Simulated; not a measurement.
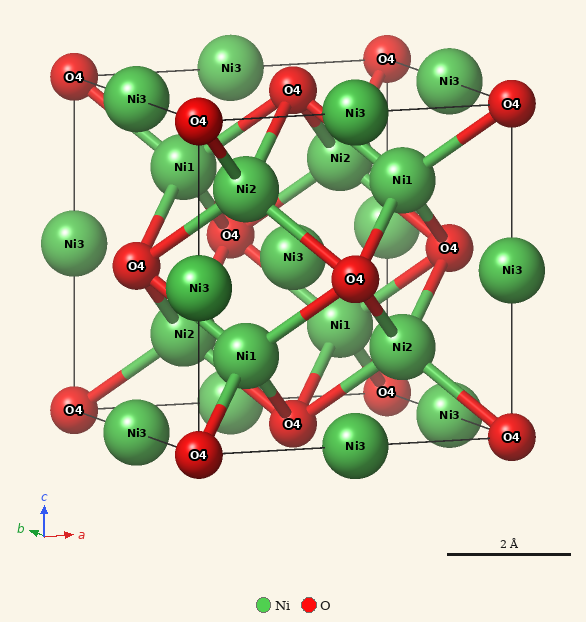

Figure 1. The input geometry (ball-and-stick view of the cell 4 times as large as that of the calculation, set on its symmetry axes, seen slightly off an axis; atoms are numbered from 1 in the order of the input). An atom can appear more than once, as a periodic image.

# Band-structure calculation of Ni3O

Ni3O (Fm-3m, 4 atoms in the cell), computed with DFT PBE, scalar-relativistic, plane waves, PAW, spin-polarised.

The structure was made by a generator, so it may or may not be a known phase. Figures and captions count atoms from 1; the log counts them from 0 in places.

**Output**
```
Warning: checkpoint.read: spin seed differs: saved 7e1f4743b1d7…, current c57cd701218a…; the loaded state replaces the seed-built initial guess (but the starting_ns of a DFT+U solve that opens without the state's occupation matrices), so the run may converge into the producing seed's basin, or, where the symmetry group that follows from this deck's starting moments and starting_ns does not hold the saved magnetisation, lose that magnetisation at its first build. Where atoms have moved since the state was saved, this difference can also decide whether moments are moved with them. A self-consistent run of this deck without the state starts from its starting moments and, under a DFT+U term, its starting_ns
scf.n_extra_bands = 10 over 30 filled bands (N_el = 60.0): the run solves 40 bands
Engine: dft, x86_64-unknown-linux-gnu
Pseudopotentials: kind: paw
Pseudopotential: Ni, paw, valence charge 18, recommended cutoff 420 eV (normal), Ni.paw
Pseudopotential: O, paw, valence charge 6, recommended cutoff 420 eV (normal), O.paw
Functional definition: PBE
  parameter kappa = 0.804
  parameter beta = 0.06672455060314922
  exchange = pbe_x(kappa = kappa, mu = beta*pi^2/3)
  correlation = pbe_c(beta = beta)
Crystal: 4 atoms, lattice volume = 41.945 Å³
Basis set: ecut = 420 eV, 869 PW (Γ), exchange–correlation on 54×54×54 points (8 copies of the dense FFT grid, shifted against one another)
Bands: 40, of which v1, the nominal top of the filled ones, is band 30 counted from 1 (29 counted from 0)
Symmetry: 48 space group operations
Space group: Fm-3m (ITA 225), of the structure as read, at distance tolerance 3.5e-5 Å
Magnetic group: BNS 225.116 (UNI 1618), of the structure as read, at distance tolerance 3.5e-5 Å
k-points: 104 of 2744
Non-local potential: Ni, projectors of the file, l = 0: 3, l = 1: 2, l = 2: 3, l = 3: 1
Non-local potential: O, projectors of the file, l = 0: 2, l = 1: 2, l = 2: 1
PAW form: soft (Blöchl's): semilocal exchange-correlation on the pseudo side does not see the compensation charge
PAW one-centre angular grid: Ni, 590 points (default); XC on 64 Gauss nodes
PAW one-centre angular grid: O, 110 points (default); XC on 64 Gauss nodes
Initial density: read from a saved state, or passed on in memory by an earlier SCF of this step, an earlier step, the calling program or the single point that the run made first
Starting moments: Σ|m| = 3.38 μB on 4 of 4 sites; this step starts from the density that it was given
Initial wavefunctions: pseudopotential atomic-orbital guess
Functional: x = pbe(κ = 0.804, μ = 0.2195149727645171), c = pbe(β = 0.06672455060314922)
iter 1 solved again at ethr=1.52e-8 eV; its pass at ethr=3.10e-3 eV (dr2=9.09e-6 eV) is discarded
SCF iter   1: F=—  HF=-18082.445797 eV  |F-HF|=—  |Δ(HF+E_count)|=         —  Δρ=7.36e-7 (↑3.68e-7 ↓7.36e-7)  dr2=3.33e-10  dr2_m=2.37e-11  M=2.952 μB ∫|m|=3.230 μB  β_m=0.30  ethr=1.52e-8  ⟨swp⟩=4.0  Hψ=54422  notcnv=0
eigensolver tolerance schedule: the retry pair's looser diagonalisation over-reported the residual by 27288.67 of it (diagonalisation noise at 0.15 of the residual, at the tolerance the schedule requests for it); recorded, not acted on — ethr = c·dr2/N_el stays at c = 1.0e-1
preconditioner: auto → Kerker (q_TF=auto, 2.896 Å⁻¹)  [metal: Δε(μ)=0.004 eV  Ē_g=11.226 eV  σ=0.100 eV  W_gap=0.02  n_scr=14 (ndim 8)  ℏωp=34.4 eV  f_vac=0.000  D(μ)=5.63/eV (n_scr^D=64)]
spin=Collinear: Kerker preconditioning applied to the charge; magnetization (m = ρ↑ − ρ↓) channel mixes plain (no charge-response kernel on spin).
SCF iter   2: F=-18082.445797 eV  HF=-18082.445797 eV  |F-HF|=5.71e-10  |Δ(HF+E_count)|=   6.33e-8  Δρ=9.86e-7 (↑4.50e-7 ↓9.86e-7)  dr2=5.92e-10  dr2_m=3.67e-11  M=2.952 μB ∫|m|=3.230 μB  ethr=1.00e-12  ⟨swp⟩=11.0  Hψ=56024  notcnv=0
SCF 1 converged in 2 iterations: F = -18082.445797 eV  dr2 = 5.92e-10
  greatest PAW one-centre occupation: 1.001 electrons in one spin orbital (limit 2), on the Ni atom at site 1 (counted from 0), in its partial waves of l = 1
NSCF: frozen V_eff on 86 k-points
NSCF: frozen V_eff on 165 k-points
SCF converged after 2 iterations
Magnetization: 2.9520 μB (31.4760 up, 28.5240 down)
Absolute magnetization: 3.2329 μB (∫|ρ↑−ρ↓|, with the PAW one-centre terms)
Spin contamination: 0.0315 ħ² per cell (⟨S²⟩ above its minimum at these occupations)
Per-site moments (μB) at R_I (Å): [(0.9747151751968027, 0.9851524449364459), (0.9747151751968025, 0.9851524449364457), (0.899731496666476, 0.9851524449364459), (0.22322087734693424, 0.9851524449364457)]
Free energy (F): -18082.445797 eV
Harris-Foulkes:  -18082.445797 eV  (|F-HF|=5.71e-10)
Internal energy: -18082.417632 eV  (E = F + TS)
E sigma→0 (E₀):  -18082.431714 eV
Entropy (-TS):   -0.028164 eV (-7.041 meV/atom)
Fermi energy:    15.305256 eV
--- Per-component energies (eV) ---
  E_band       = -957.133386
  E_kinetic    = 1016.336297
  E_local      = -11336.417333  (includes V_loc(G=0)·N_el)
  E_nonlocal   = 1969.922308
  E_hartree    = 4719.503321
  E_xc         = -323.839254
  E_vxc        = -416.371394  (∫ρ·V_xc dr)
  E_paw        = -5056.956634  (= ΣΔE_a)
  E_vpaw       = -1629.616104  (= ΣTr[D̂ρ^β])
  E_aug_tail   = 0.003791  (compensation charges beyond the density's cutoff)
  E_ewald      = -9070.970129
  E_smearing   = -0.028164  (= −TS)
  E_closure    = -0.000000  (closes the sum)
  Σ components = -18082.445797   (vs F -18082.445797, Δ=0.00e0)
--- Forces (eV/Å), atoms counted from 1 ---
  atom   1  Ni    -0.00000000    -0.00000000     0.00000000
  atom   2  Ni    -0.00000000     0.00000000    -0.00000000
  atom   3  Ni     0.00000000    -0.00000000     0.00000000
  atom   4  O      0.00000000    -0.00000000    -0.00000000
  max |Σ_I F_I| component: 7.40e-17 eV/Å
--- Stress (GPa, compression-positive) ---
       -0.044863      -0.000000      -0.000000
       -0.000000      -0.044863       0.000000
        0.000000       0.000000      -0.044863
  P = ⅓ Tr σ = -0.0449 GPa (-0.449 kbar)
--- Band table (eV; the first three rows and the last of 208) ---
  k-point 0 ↑: bands = ["-88.3505", "-88.3158", "-88.2965", "-48.7777", "-48.7777", "-48.7777", "-48.7285", "-48.7285", "-48.7285", "-48.6419", "-48.6419", "-48.6419", "-3.0724", "9.9606", "10.3216", "10.3216", "10.3216", "11.6435", "11.6435", "12.3094", "12.3094", "12.3094", "14.1247", "14.1247", "14.1247", "14.3622", "14.3622", "14.4248", "14.4248", "14.4248", "14.4490", "14.4490", "22.7352", "22.7352", "22.7352", "24.8549", "24.8549", "24.8549", "26.2062", "30.5164"]
  k-point 1 ↑: bands = ["-88.3500", "-88.3159", "-88.2969", "-48.7790", "-48.7789", "-48.7789", "-48.7275", "-48.7275", "-48.7256", "-48.6436", "-48.6417", "-48.6417", "-3.0602", "9.5971", "10.3157", "10.3157", "10.7702", "11.6875", "11.6875", "12.3017", "12.3017", "12.3062", "13.8738", "14.0259", "14.0259", "14.3533", "14.3533", "14.4303", "14.4303", "14.5181", "14.5181", "14.6263", "22.0069", "22.6515", "22.6515", "24.9141", "24.9141", "25.1405", "26.6749", "30.6017"]
  k-point 2 ↑: bands = ["-88.3483", "-88.3162", "-88.2983", "-48.7820", "-48.7820", "-48.7816", "-48.7249", "-48.7249", "-48.7185", "-48.6482", "-48.6412", "-48.6412", "-3.0259", "9.1932", "10.3029", "10.3029", "11.4108", "11.8063", "11.8063", "12.2854", "12.2854", "12.2910", "13.5485", "13.8526", "13.8526", "14.3269", "14.3269", "14.3895", "14.3895", "14.6618", "14.6618", "14.8198", "20.7618", "22.4226", "22.4226", "25.0978", "25.0978", "25.2547", "27.8713", "30.8009"]
  k-point 103 ↓: bands = ["-87.1853", "-87.1201", "-87.1195", "-47.6876", "-47.6626", "-47.6470", "-47.5661", "-47.5255", "-47.5248", "-47.5079", "-47.5005", "-47.4914", "-2.3950", "9.5567", "9.9521", "10.5394", "12.1666", "12.8603", "12.9951", "13.2324", "13.4609", "13.8021", "13.9355", "14.5182", "14.6136", "14.7598", "14.7756", "14.8031", "15.3838", "15.4666", "15.8863", "17.8960", "18.7764", "19.0013", "19.3188", "25.1470", "26.9266", "29.6411", "30.5661", "32.7776"]
--- Löwdin populations: 4 sites ---
  site symbol       q [e]    m [muB]
     0     Ni     17.5010     0.9495
     1     Ni     17.5010     0.9495
     2     Ni     17.6425     0.8748
     3      O      6.8643     0.2565
  spilling = 0.008186 (of n_electrons = 60.000000)
--- Bader charges: 4 sites ---
  site symbol  charge [e]  shift [e]    m [muB]
     0     Ni      0.4080     0.0010     0.9452
     1     Ni      0.4079     0.0010     0.9452
     2     Ni      0.0851     0.0002     0.8475
     3      O     -0.9010     0.0022     0.2141
  estimated error of the sums over rays = 1.1e-3 e
```

**File populations.tsv**
```
# site	symbol	l	j	q_up	q_dn
# orbitals = lowdin
# n_electrons = 60.000000
# spilling = 0.008186
0	Ni	0_3S	-	0.998461	0.998522
0	Ni	0_4S	-	0.372788	0.386193
0	Ni	1_3P	-	2.998858	2.998779
0	Ni	2_3D	-	4.855142	3.892280
1	Ni	0_3S	-	0.998461	0.998522
1	Ni	0_4S	-	0.372788	0.386193
1	Ni	1_3P	-	2.998858	2.998779
1	Ni	2_3D	-	4.855142	3.892280
2	Ni	0_3S	-	0.997569	0.997619
2	Ni	0_4S	-	0.400644	0.441843
2	Ni	1_3P	-	2.998059	2.997959
2	Ni	2_3D	-	4.862395	3.946436
3	O	0_2S	-	0.985373	0.980950
3	O	1_2P	-	2.575009	2.322950
```

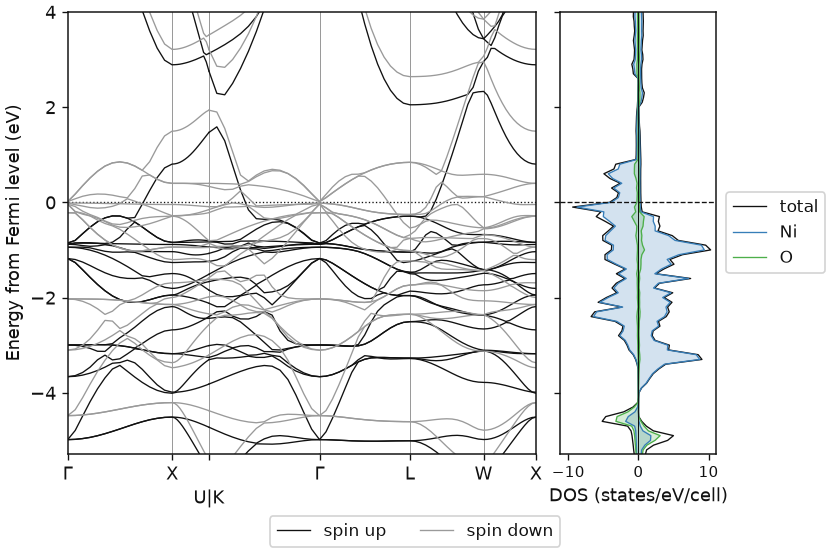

Figure 2. Band structure along Γ–X–U|K–Γ–L–W–X and density of states (projected on Löwdin-orthogonalised atomic shells), with energies from the Fermi level. Bands cross the Fermi level: a metal at this level of theory.

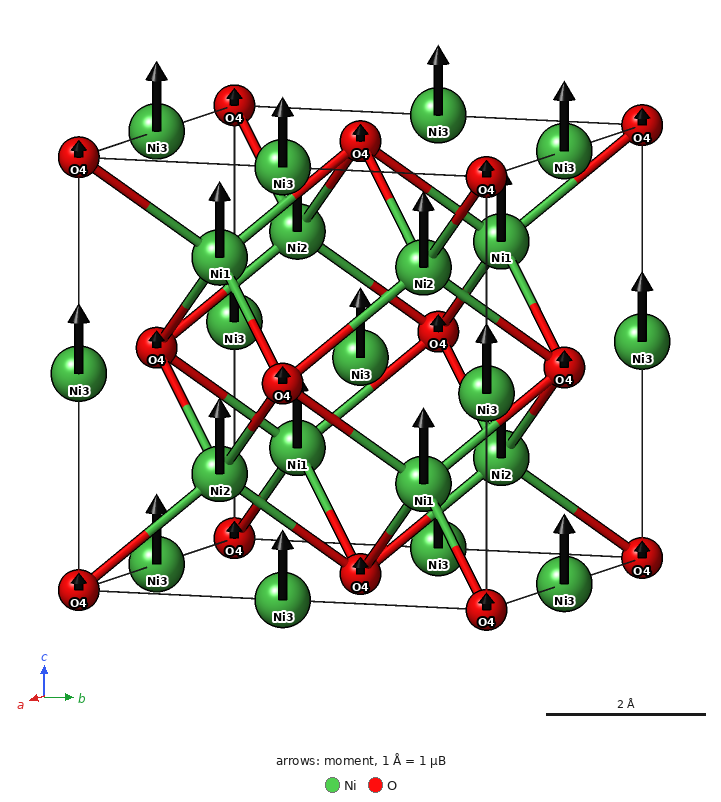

Figure 3. Magnetic moments of the sites as black arrows (ball-and-stick view of the cell 4 times as large as that of the calculation, set on its symmetry axes, seen slightly off an axis; atoms are numbered from 1 in the order of the input); small moments hardly show. The run is collinear, so the axis drawn is arbitrary. Site moments: Ni1, Ni2 (0.97 μB); Ni3 (0.90 μB); O4 (0.22 μB). They are counted near the atoms and needn't add up to the moment of the cell.

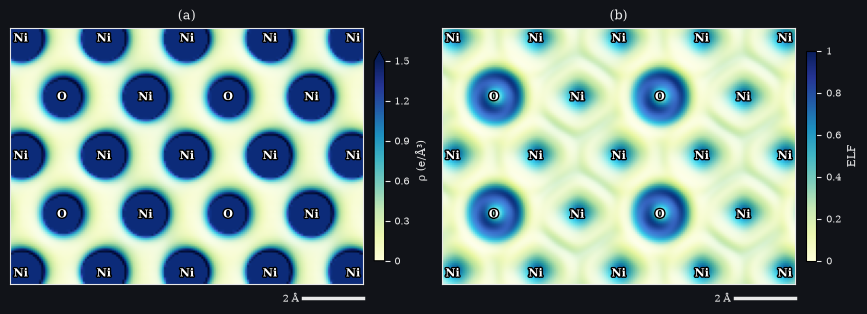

Figure 4. (a) valence charge density (pseudo); (b) ELF on the (011) plane of the conventional cell. Ni–O (2.39 Å): ρ is about 0.25 e/Å³ halfway; the ELF is about 0.10 at the midpoint; a polar contact without a shared pair, in a metal. Away from the nuclei the density in this plane falls to 0.17 e/Å³ at its lowest. The strong features right at Ni lie inside the PAW spheres (semicore, d or f shells) and say nothing about bonding. In a PAW calculation such maps are meaningful between the atoms, not at the nuclei.

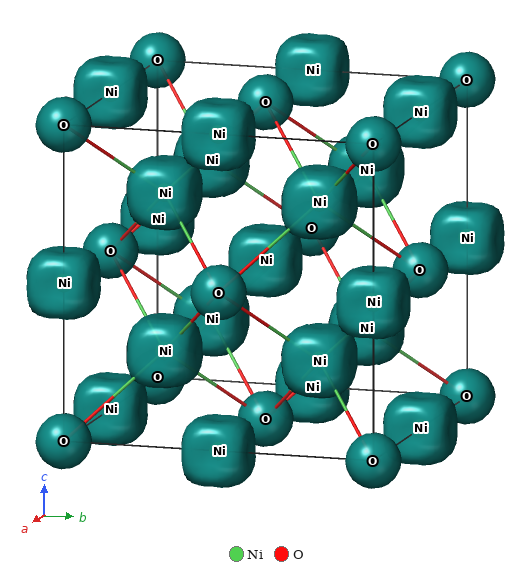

Figure 5. Isosurface of the magnetisation density (up minus down) at +0.15 e/Å³ (teal), seen slightly off an axis. Sticks mark near contacts. The outline is the cell set on symmetry axes. The cell of the calculation (4 atoms) carries 3.0 μB net.

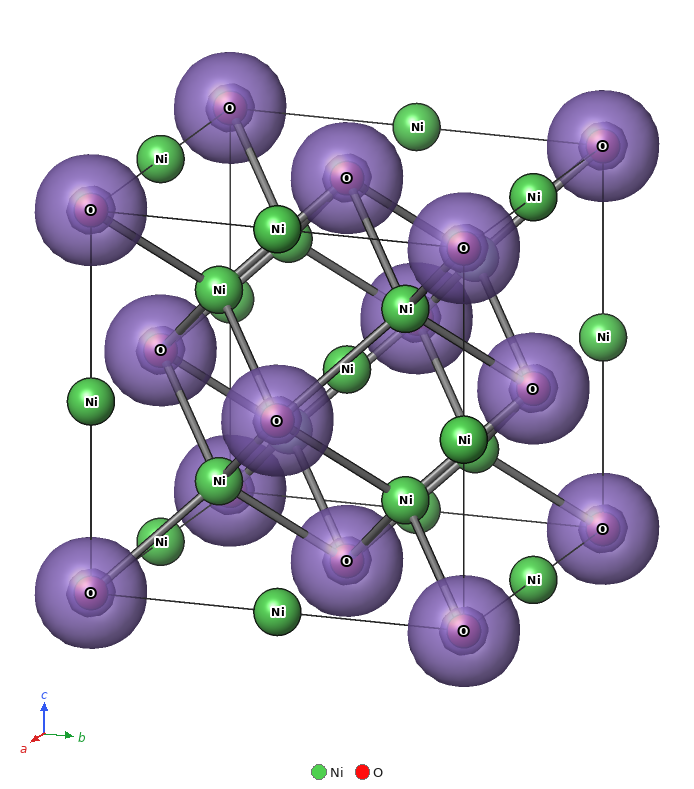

Figure 6. Isosurface of the electron localisation function at 0.7 (purple), seen slightly off an axis. Core shells and regions of very low density are left out. Sticks mark near contacts. The outline is the cell set on symmetry axes. Along the contacts the grid gives the following. Ni–O (2.39 Å): the ELF is about 0.10 at the midpoint (no shared pair; the contact is polar).

This output came from the following input.

**Input file**
```yaml
crystal:
  lattice:
    - [0.0, 2.7577116571, 2.7577116571]
    - [2.7577116571, 0.0, 2.7577116571]
    - [2.7577116571, 2.7577116571, 0.0]
  atoms:
    - { symbol: Ni, position: [0.25, 0.25, 0.25], spin: 1.07 }
    - { symbol: Ni, position: [0.75, 0.75, 0.75], spin: 1.07 }
    - { symbol: Ni, position: [0.5, 0.5, 0.5], spin: 0.99 }
    - { symbol: O, position: [0.0, 0.0, 0.0], spin: 0.25 }
basis:
  ecutwfc: 420
kpoints:
  mp_grid: { grid: [14, 14, 14] }
  band_path:
    path:
      - [[0.0, 0.0, 0.0], [0.5, 0.0, 0.5], [0.625, 0.25, 0.625]]
      - [[0.375, 0.375, 0.75], [0.0, 0.0, 0.0], [0.5, 0.5, 0.5], [0.5, 0.25, 0.75], [0.5, 0.0, 0.5]]
    npoints: 14
hamiltonian:
  xc: pbe
scf:
  occupations: { method: gaussian, width: 0.1 }
  n_extra_bands: 10
output:
  forces: true
  stress: true
  eigenvalues: true
  populations: true
  dos: { projected: true, de: 0.02, nscf_kmesh: { grid: [17, 17, 17] } }
  bader: true
  write_density: true
  write_potential: true
  elf: true
  volumetric_format: npy
magnetization:
  spin_polarized: true
checkpoint:
  read: start.run
  write: ck
  compress: false
  write_wavefunctions: false
  write_every: 100000
```

Run as:
```bash
dft run input.yaml --threads 1 --pin off --max-ram 2560MiB --backend cpu --events-out ev --progress --plain --runs-dir out
```

**Key numbers**

```tsv
quantity	value
outcome	converged
space group (tolerance 0.01 Å)	Fm-3m (225)
electrons treated	60
free energy	−18082.4458 eV
Fermi energy	15.305 eV
gap on the k-point mesh	none (metallic)
net moment of the cell	2.95 μB
integrated absolute moment	3.23 μB
pressure	−0.04 GPa
largest force (length of the vector)	under 0.001 eV/Å
hardware	1 thread of Intel Xeon @ 2.50GHz (Skylake/Cascade Lake), 189 GiB of memory available, shared host
wall time	2.6 min
peak memory	0.57 GiB
```

**Notes**

The program warns: the state was not tested for a lower one.
